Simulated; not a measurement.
**Fe7Co: one candidate structure**

Aim: relax Fe7Co from this start, structure listed in a database for this formula (Im-3m, No. 229), and see where it ends.

Program: an electronic-structure code. Level of theory: DFT PBE, scalar-relativistic, plane waves, PAW. These are calculated values, not measurements.

### 1 Starting point

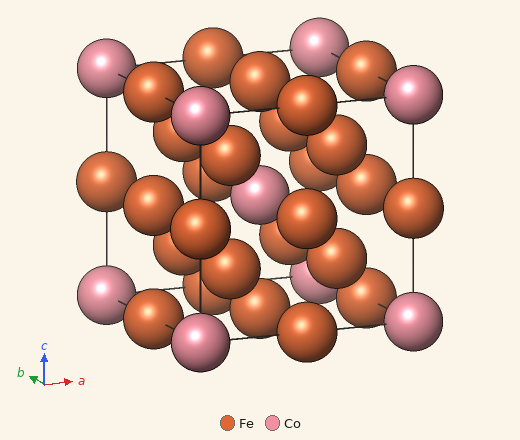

The starting structure, seen slightly off an axis (iron orange, cobalt pink). Atoms on the faces are drawn again on the opposite ones. The cell drawn here is the conventional one.

Coordinates:

```cif
data_structure
_symmetry_space_group_name_H-M 'Im-3m'
_symmetry_Int_Tables_number 229
_cell_length_a 5.6862
_cell_length_b 5.6862
_cell_length_c 5.6862
_cell_angle_alpha 90.000
_cell_angle_beta 90.000
_cell_angle_gamma 90.000
_cell_volume 183.85
loop_
_atom_site_label
_atom_site_type_symbol
_atom_site_symmetry_multiplicity
_atom_site_Wyckoff_symbol
_atom_site_fract_x
_atom_site_fract_y
_atom_site_fract_z
_atom_site_occupancy
Fe1 Fe 6 b 0.50000 0.00000 0.00000 1
Fe2 Fe 8 c 0.25000 0.25000 0.75000 1
Co1 Co 2 a 0.00000 0.00000 0.00000 1
```

### 2 A first look at the start

File input.yaml:

```yaml
crystal:
  lattice:
    - [-2.843091375, 2.843091375, 2.843091375]
    - [2.843091375, -2.843091375, 2.843091375]
    - [2.843091375, 2.843091375, -2.843091375]
  atoms:
    - { symbol: Fe, position: [0.0, 0.5, 0.5], spin: 4.0 }
    - { symbol: Fe, position: [0.5, 0.5, 0.0], spin: 4.0 }
    - { symbol: Fe, position: [0.5, 0.0, 0.5], spin: 4.0 }
    - { symbol: Fe, position: [0.0, 0.0, 0.5], spin: 4.0 }
    - { symbol: Fe, position: [0.0, 0.5, 0.0], spin: 4.0 }
    - { symbol: Fe, position: [0.5, 0.0, 0.0], spin: 4.0 }
    - { symbol: Fe, position: [0.5, 0.5, 0.5], spin: 4.0 }
    - { symbol: Co, position: [0.0, 0.0, 0.0], spin: 3.0 }
basis:
  ecutwfc: 420
kpoints:
  mp_grid: { grid: [4, 4, 4] }
hamiltonian:
  xc: pbe
scf:
  occupations: { method: gaussian, width: 0.1 }
  lower_state_search: "off"
output:
  forces: true
  stress: true
  eigenvalues: true
  populations: true
magnetization:
  spin_polarized: true
```

The run is started by

```sh
$ dft run input.yaml --threads 1 --pin off --max-ram 2560MiB --backend cpu --events-out ev --progress --plain --runs-dir out
```

Log:

```text
Warning: RAYON_NUM_THREADS=1 ignored (pool sized by the plan → 1); use --threads N
Engine: dft, x86_64-unknown-linux-gnu
Pseudopotentials: kind: paw
Pseudopotential: Fe, paw, valence charge 16, recommended cutoff 420 eV (normal), Fe.paw
Pseudopotential: Co, paw, valence charge 17, recommended cutoff 420 eV (normal), Co.paw
Functional definition: PBE
  parameter kappa = 0.804
  parameter beta = 0.06672455060314922
  exchange = pbe_x(kappa = kappa, mu = beta*pi^2/3)
  correlation = pbe_c(beta = beta)
Crystal: 8 atoms, lattice volume = 91.925 Å³
Basis set: ecut = 420 eV, 1865 PW (Γ), exchange–correlation on 72×72×72 points (8 copies of the dense FFT grid, shifted against one another)
Bands: 96, of which v1, the nominal top of the filled ones, is band 65 counted from 1 (64 counted from 0)
Symmetry: 48 space group operations
Space group: Im-3m (ITA 229), of the structure as read, at distance tolerance 4.5e-5 Å
Magnetic group: BNS 229.140 (UNI 1642), of the structure as read, at distance tolerance 4.5e-5 Å
k-points: 8 of 64
Non-local potential: Fe, projectors of the file, l = 0: 3, l = 1: 2, l = 2: 3, l = 3: 1
Non-local potential: Co, projectors of the file, l = 0: 3, l = 1: 2, l = 2: 3, l = 3: 1
PAW form: soft (Blöchl's): semilocal exchange-correlation on the pseudo side does not see the compensation charge
PAW one-centre angular grid: Fe, 590 points (default); XC on 64 Gauss nodes
PAW one-centre angular grid: Co, 590 points (default); XC on 64 Gauss nodes
Initial density: superposition of atomic densities (chi_scale 0.1, normalization cell)
Starting moments: Σ|m| = 31 μB on 8 of 8 sites
Initial wavefunctions: pseudopotential atomic-orbital guess
Functional: x = pbe(κ = 0.804, μ = 0.2195149727645171), c = pbe(β = 0.06672455060314922)
iter 1 solved again at ethr=1.59e-3 eV; its pass at ethr=3.10e-3 eV (dr2=2.05e0 eV) is discarded
SCF iter   1: F=—  HF=-36487.503367 eV  |F-HF|=—  |Δ(HF+E_count)|=         —  Δρ=1.17e-1 (↑1.17e-1 ↓7.28e-2)  dr2=2.06e0  dr2_m=7.22e0  M=21.466 μB ∫|m|=22.021 μB  β_m=0.30  ethr=1.59e-3  ⟨swp⟩=1.7  Hψ=6991  notcnv=0
Mixer restart at iter 1: flushing history
preconditioner: auto → Kerker (q_TF=auto, 2.887 Å⁻¹)  [metal: Δε(μ)=0.027 eV  Ē_g=10.277 eV  σ=0.100 eV  W_gap=0.15  n_scr=42 (ndim 8)  ℏωp=31.2 eV  f_vac=0.000  D(μ)=4.77/eV (n_scr^D=42)]
spin=Collinear: Kerker preconditioning applied to the charge; magnetization (m = ρ↑ − ρ↓) channel mixes plain (no charge-response kernel on spin).
spin-set hold released at iteration 1 (the charge has settled, or the pull on large starting moments outlasts its swing): the magnetisation degrees of freedom join the quasi-Newton model from the next iteration; the mixer history was flushed
SCF iter   2: F=—  HF=-36488.251543 eV  |F-HF|=—  |Δ(HF+E_count)|=   7.48e-1  Δρ=7.90e-2 (↑7.90e-2 ↓5.94e-2)  dr2=5.45e-1  dr2_m=3.92e0  M=21.074 μB ∫|m|=21.736 μB  β_m=0.65  ethr=1.59e-3  ⟨swp⟩=2.1  Hψ=2054  notcnv=0
SCF iter   3: F=—  HF=-36490.792309 eV  |F-HF|=—  |Δ(HF+E_count)|=    2.54e0  Δρ=1.08e-1 (↑5.81e-2 ↓1.08e-1)  dr2=2.05e1  dr2_m=1.44e0  M=19.127 μB ∫|m|=20.148 μB  β_m=0.44  ethr=4.23e-4  ⟨swp⟩=3.0  Hψ=3453  notcnv=0  defer=72  recentre
SCF iter   4: F=—  HF=-36489.630880 eV  |F-HF|=—  |Δ(HF+E_count)|=    1.16e0  Δρ=2.59e-2 (↑2.12e-2 ↓2.59e-2)  dr2=9.90e-1  dr2_m=2.29e-1  M=19.148 μB ∫|m|=20.246 μB  β_m=0.44  ethr=4.23e-4  ⟨swp⟩=3.0  Hψ=3187  notcnv=0  defer=214
SCF iter   5: F=—  HF=-36489.648820 eV  |F-HF|=—  |Δ(HF+E_count)|=   1.79e-2  Δρ=1.10e-2 (↑7.08e-3 ↓1.10e-2)  dr2=1.89e-1  dr2_m=1.54e-2  M=18.819 μB ∫|m|=19.952 μB  β_m=0.51  ethr=4.23e-4  ⟨swp⟩=2.0  Hψ=1877  notcnv=0  defer=214
SCF iter   6: F=—  HF=-36489.654515 eV  |F-HF|=—  |Δ(HF+E_count)|=   5.69e-3  Δρ=1.49e-2 (↑4.94e-3 ↓1.49e-2)  dr2=2.72e-1  dr2_m=3.01e-2  M=18.831 μB ∫|m|=19.950 μB  β_m=0.46  ethr=1.47e-4  ⟨swp⟩=2.0  Hψ=1939  notcnv=0  defer=214
SCF iter   7: F=—  HF=-36489.642047 eV  |F-HF|=—  |Δ(HF+E_count)|=   1.25e-2  Δρ=6.20e-3 (↑1.67e-3 ↓6.20e-3)  dr2=4.19e-2  dr2_m=6.32e-3  M=18.867 μB ∫|m|=19.948 μB  β_m=0.73  ethr=1.47e-4  ⟨swp⟩=1.6  Hψ=1558  notcnv=0  defer=214
SCF iter   8: F=—  HF=-36489.641907 eV  |F-HF|=—  |Δ(HF+E_count)|=   1.40e-4  Δρ=3.33e-3 (↑1.39e-3 ↓3.33e-3)  dr2=1.67e-2  dr2_m=1.13e-3  M=18.814 μB ∫|m|=19.882 μB  β_m=0.85  ethr=3.25e-5  ⟨swp⟩=1.0  Hψ=1322  notcnv=0  defer=214
SCF iter   9: F=—  HF=-36489.641149 eV  |F-HF|=—  |Δ(HF+E_count)|=   7.58e-4  Δρ=3.21e-4 (↑2.52e-4 ↓3.21e-4)  dr2=7.49e-5  dr2_m=5.61e-5  M=18.821 μB ∫|m|=19.884 μB  β_m=0.92  ethr=1.29e-5  ⟨swp⟩=1.0  Hψ=1322  notcnv=0  defer=214
SCF iter  10: F=—  HF=-36489.641223 eV  |F-HF|=—  |Δ(HF+E_count)|=   7.44e-5  Δρ=5.10e-4 (↑2.01e-4 ↓5.10e-4)  dr2=3.42e-4  dr2_m=2.77e-5  M=18.813 μB ∫|m|=19.872 μB  β_m=0.92  ethr=5.81e-8  ⟨swp⟩=2.0  Hψ=2471  notcnv=0  defer=214
SCF iter  11: F=—  HF=-36489.641209 eV  |F-HF|=—  |Δ(HF+E_count)|=   1.45e-5  Δρ=1.88e-4 (↑7.49e-5 ↓1.88e-4)  dr2=6.01e-5  dr2_m=3.79e-6  M=18.813 μB ∫|m|=19.872 μB  β_m=0.95  ethr=5.81e-8  ⟨swp⟩=2.0  Hψ=2267  notcnv=0  defer=214
SCF iter  12: F=—  HF=-36489.641206 eV  |F-HF|=—  |Δ(HF+E_count)|=   3.08e-6  Δρ=2.12e-5 (↑1.91e-5 ↓2.12e-5)  dr2=8.26e-7  dr2_m=1.30e-7  M=18.813 μB ∫|m|=19.872 μB  β_m=0.98  ethr=4.66e-8  ⟨swp⟩=1.0  Hψ=1322  notcnv=0  defer=214
SCF iter  13: F=—  HF=-36489.641206 eV  |F-HF|=—  |Δ(HF+E_count)|=   8.49e-8  Δρ=2.05e-5 (↑1.88e-5 ↓2.05e-5)  dr2=9.59e-7  dr2_m=2.71e-8  M=18.813 μB ∫|m|=19.872 μB  β_m=0.98  ethr=6.40e-10  ⟨swp⟩=2.0  Hψ=2216  notcnv=0  defer=214
SCF iter  14: F=—  HF=-36489.641206 eV  |F-HF|=—  |Δ(HF+E_count)|=   1.03e-7  Δρ=1.47e-5 (↑4.01e-6 ↓1.47e-5)  dr2=2.73e-7  dr2_m=3.11e-8  M=18.813 μB ∫|m|=19.872 μB  β_m=0.79  ethr=6.40e-10  ⟨swp⟩=2.0  Hψ=1762  notcnv=0  defer=214
SCF iter  15: F=—  HF=-36489.641206 eV  |F-HF|=—  |Δ(HF+E_count)|=   8.88e-9  Δρ=9.69e-6 (↑2.75e-6 ↓9.69e-6)  dr2=1.26e-7  dr2_m=1.05e-8  M=18.813 μB ∫|m|=19.872 μB  β_m=0.72  ethr=7.75e-11  ⟨swp⟩=8.8  Hψ=6331  notcnv=0
SCF iter  16: F=-36489.641206 eV  HF=-36489.641206 eV  |F-HF|=3.57e-9  |Δ(HF+E_count)|=   6.24e-9  Δρ=1.49e-6 (↑7.13e-7 ↓1.49e-6)  dr2=3.95e-9  dr2_m=2.21e-10  M=18.813 μB ∫|m|=19.872 μB  ethr=7.75e-11  ⟨swp⟩=3.0  Hψ=3422  notcnv=0
SCF 1 converged in 16 iterations: F = -36489.641206 eV  dr2 = 3.95e-9
SCF converged after 16 iterations
Magnetization: 18.8131 μB (73.9066 up, 55.0934 down)
Absolute magnetization: 19.8733 μB (∫|ρ↑−ρ↓|, with the PAW one-centre terms)
Spin contamination: 0.3333 ħ² per cell (⟨S²⟩ above its minimum at these occupations)
Per-site moments (μB) at R_I (Å): [(2.413841458263451, 1.0156531093625525), (2.4138414582634486, 1.0156531093625525), (2.4138414582634495, 1.0156531093625525), (2.5407892097379543, 1.0156531093625525), (2.5407892097379507, 1.0156531093625525), (2.5407892097379556, 1.0156531093625525), (2.540789209737955, 1.0156531093625525), (1.827845704509763, 1.0156531093625525)]
Free energy (F): -36489.641206 eV
Harris-Foulkes:  -36489.641206 eV  (|F-HF|=3.57e-9)
Internal energy: -36489.614573 eV  (E = F + TS)
E sigma→0 (E₀):  -36489.627889 eV
Entropy (-TS):   -0.026633 eV (-3.329 meV/atom)
Fermi energy:    18.238012 eV
--- Per-component energies (eV) ---
  E_band       = -1765.448634
  E_kinetic    = 2902.125920
  E_local      = -17478.709117  (includes V_loc(G=0)·N_el)
  E_nonlocal   = 1990.657719
  E_hartree    = 7336.110097
  E_xc         = -982.598660
  E_vxc        = -1265.599210  (∫ρ·V_xc dr)
  E_paw        = -11083.386141  (= ΣΔE_a)
  E_vpaw       = -2586.148973  (= ΣTr[D̂ρ^β])
  E_aug_tail   = 0.004553  (compensation charges beyond the density's cutoff)
  E_ewald      = -19173.818943
  E_smearing   = -0.026633  (= −TS)
  E_closure    = 0.000000  (closes the sum)
  Σ components = -36489.641206   (vs F -36489.641206, Δ=0.00e0)
--- Forces (eV/Å), atoms counted from 1 ---
  atom   1  Fe     0.00000000    -0.00000000    -0.00000000
  atom   2  Fe     0.00000000     0.00000000    -0.00000000
  atom   3  Fe     0.00000000     0.00000000    -0.00000000
  atom   4  Fe     0.00000000    -0.00000000    -0.00000000
  atom   5  Fe     0.00000000    -0.00000000     0.00000000
  atom   6  Fe     0.00000000    -0.00000000     0.00000000
  atom   7  Fe     0.00000000     0.00000000     0.00000000
  atom   8  Co    -0.00000000     0.00000000    -0.00000000
  max |Σ_I F_I| component: 2.81e-28 eV/Å
--- Stress (GPa, compression-positive) ---
        1.564707       0.000000      -0.000000
       -0.000000       1.564707       0.000000
       -0.000000      -0.000000       1.564707
  P = ⅓ Tr σ = 1.5647 GPa (15.647 kbar)
--- Band table (eV; the first three rows and the last of 16) ---
  k-point 0 ↑: bands = ["-77.9111", "-69.9768", "-69.9518", "-69.9518", "-69.9518", "-69.7543", "-69.7543", "-69.7469", "-41.1664", "-41.1664", "-41.1664", "-36.1319", "-36.1319", "-36.1319", "-36.1236", "-36.1236", "-36.1236", "-36.0437", "-36.0353", "-36.0353", "-36.0353", "-35.9241", "-35.9241", "-35.7586", "-35.7586", "-35.7586", "-35.6987", "-35.6987", "-35.6987", "-35.6960", "-35.6960", "-35.6960", "9.6674", "13.1553", "13.2268", "13.2268", "13.2569", "13.2569", "13.2569", "13.3607", "13.3607", "14.6858", "14.6858", "14.6858", "14.7708", "14.7708", "14.7708", "15.7823", "15.7823", "15.7823", "16.7068", "16.7068", "17.0652", "17.0652", "17.0652", "17.1306", "17.1369", "17.1369", "17.2060", "17.2060", "17.2060", "17.2761", "17.2761", "17.3764", "18.0501", "18.0501", "18.0501", "18.3939", "18.3939", "18.3939", "18.5146", "18.5146", "18.5146", "18.5229", "18.5229", "18.5229", "18.6320", "18.6320", "18.6320", "24.9918", "25.2676", "25.2676", "25.2676", "25.3293", "25.3293", "27.8426", "27.8426", "27.8426", "33.5772", "33.5772", "36.0807", "36.0807", "36.0807", "36.1716", "36.1716", "36.1716"]
  k-point 1 ↑: bands = ["-77.9111", "-69.9715", "-69.9536", "-69.9518", "-69.9518", "-69.7550", "-69.7543", "-69.7497", "-41.1663", "-41.1657", "-41.1650", "-36.1292", "-36.1169", "-36.1139", "-36.0990", "-36.0921", "-36.0798", "-36.0522", "-36.0476", "-36.0168", "-36.0064", "-35.9349", "-35.9308", "-35.7782", "-35.7692", "-35.7635", "-35.7450", "-35.7198", "-35.7175", "-35.7169", "-35.7051", "-35.6983", "10.2980", "13.1219", "13.4794", "13.5239", "13.5579", "13.5582", "13.5588", "13.6176", "13.6430", "14.7668", "14.7914", "14.8055", "14.8492", "14.8951", "15.1184", "15.6218", "15.7516", "15.8067", "16.1091", "16.2441", "16.2853", "16.3200", "16.3365", "16.6566", "16.7595", "16.8512", "16.8849", "16.9943", "17.0554", "17.0719", "17.1162", "17.1358", "17.2219", "17.4232", "17.4820", "17.5557", "17.6021", "17.6747", "17.6748", "17.9863", "18.1296", "18.4162", "19.7810", "19.8588", "19.8752", "19.9227", "20.4210", "25.3237", "26.0371", "26.1966", "26.3117", "26.3555", "26.3810", "26.8606", "28.2304", "28.9744", "33.4707", "33.5949", "33.6469", "33.6600", "34.2681", "35.1216", "35.7095", "35.9402"]
  k-point 2 ↑: bands = ["-77.9110", "-69.9622", "-69.9594", "-69.9518", "-69.9518", "-69.7543", "-69.7542", "-69.7540", "-41.1662", "-41.1650", "-41.1636", "-36.1285", "-36.0944", "-36.0842", "-36.0728", "-36.0728", "-36.0633", "-36.0481", "-36.0162", "-35.9792", "-35.9652", "-35.9568", "-35.9568", "-35.8101", "-35.8066", "-35.7998", "-35.7558", "-35.7470", "-35.7403", "-35.7349", "-35.7102", "-35.6986", "11.8938", "11.9481", "13.9096", "13.9790", "14.0230", "14.0946", "14.0963", "14.1325", "14.4198", "14.4930", "14.7748", "14.7805", "14.7837", "14.8463", "15.1757", "15.2898", "15.3237", "15.3628", "15.4156", "15.5019", "15.6706", "15.6839", "16.1165", "16.1813", "16.6720", "16.7218", "16.7230", "16.8023", "16.8210", "16.9307", "17.0244", "17.0363", "17.0367", "17.0531", "17.1416", "17.1664", "17.3008", "17.3516", "17.4309", "17.5389", "18.1588", "18.3822", "20.2252", "20.3063", "20.3711", "20.4116", "23.1400", "23.1502", "25.6933", "25.8601", "28.9055", "28.9138", "28.9996", "29.0753", "29.6232", "29.8100", "29.8497", "29.8805", "31.6353", "31.7266", "33.6254", "33.6946", "34.9221", "35.0875"]
  k-point 7 ↓: bands = ["-75.6432", "-66.9594", "-66.9594", "-66.9594", "-66.9482", "-66.9096", "-66.9096", "-66.9011", "-38.9541", "-38.9541", "-38.9541", "-33.1185", "-33.1185", "-33.1169", "-33.1033", "-33.1033", "-33.1033", "-33.0658", "-33.0658", "-33.0658", "-33.0405", "-33.0405", "-33.0405", "-33.0393", "-33.0393", "-33.0393", "-33.0219", "-33.0219", "-33.0219", "-32.9943", "-32.9943", "-32.9943", "13.8722", "14.0663", "14.0663", "14.0663", "14.0982", "14.0982", "16.3077", "16.3077", "16.3077", "16.4657", "16.4657", "16.4657", "17.2446", "17.2446", "17.5271", "17.5271", "17.5271", "17.5644", "17.8726", "17.8726", "17.8726", "18.3727", "18.3727", "18.3727", "18.3871", "18.3871", "18.3871", "18.4087", "18.4087", "18.4087", "19.1876", "19.1876", "19.1876", "19.3241", "19.3241", "19.3842", "19.9395", "19.9395", "20.2913", "20.2913", "20.7101", "20.7101", "20.8419", "20.8603", "20.8603", "20.8603", "27.5374", "27.5374", "27.5374", "27.6135", "27.6135", "27.6135", "29.1886", "29.5601", "35.3968", "35.3968", "35.3968", "35.5240", "35.5240", "35.5240", "35.7619", "35.7619", "35.7619", "35.7644"]
--- Löwdin populations: 8 sites ---
  site symbol       q [e]    m [muB]
     0     Fe     15.8028     2.4505
     1     Fe     15.8028     2.4505
     2     Fe     15.8028     2.4505
     3     Fe     15.7693     2.5747
     4     Fe     15.7693     2.5747
     5     Fe     15.7693     2.5747
     6     Fe     15.7693     2.5747
     7     Co     16.7242     1.7850
  spilling = 0.013877 (of n_electrons = 129.000000)
```

Wall time 10 s (1 thread of Intel Xeon 6975P-C (Granite Rapids), shared host); peak memory 0.49 GiB.

Per atom:

| atom | moment in the atom's sphere (μB) | Löwdin electrons |
| --- | --- | --- |
| Fe1 | 2.41 | 15.80 |
| Fe2 | 2.41 | 15.80 |
| Fe3 | 2.41 | 15.80 |
| Fe4 | 2.54 | 15.77 |
| Fe5 | 2.54 | 15.77 |
| Fe6 | 2.54 | 15.77 |
| Fe7 | 2.54 | 15.77 |
| Co8 | 1.83 | 16.72 |

The Löwdin counts miss 1.79 of the 129 electrons, which the atomic orbitals do not span, so they are no charges.

From the probe: pressure 1.6 GPa, largest force 0.00 eV/Å, gap on this mesh none (metal). By this gap the next run takes a mesh of 10×10×10.

(Continued in part 2 of 3.)
